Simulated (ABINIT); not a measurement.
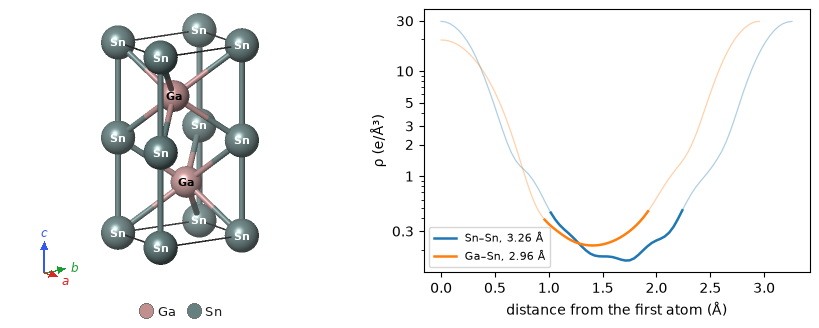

The picture shows: GaSn. Valence pseudo-density along straight lines between neighbouring atoms. Thin, pale parts lie inside the atomic spheres. The structure is drawn too.

Space group P6₃/mmc; a structure from a database of computed crystals, not necessarily the ambient phase; a generated structure, not necessarily the stable one.

Theory: ABINIT Kohn-Sham DFT of a periodic cell, PBE, JTH PAW PBE v2.0 (ABINIT).

Core electrons are frozen (PAW), and the valence fields are smoothed inside the atomic spheres.

What can be read from the curves?

Sn–Sn (3.26 Å): the density is about 0.17 e/Å³ at the midpoint.
Ga–Sn (2.96 Å): the density is about 0.22 e/Å³ at the midpoint.

Timing: the PBE single point behind this (4 atoms in its input) took 84 s of wall time on one thread of Arm Neoverse V1. The command was `abinit run.abi > log 2>&1`. The host was shared with other jobs, which can slow a run.
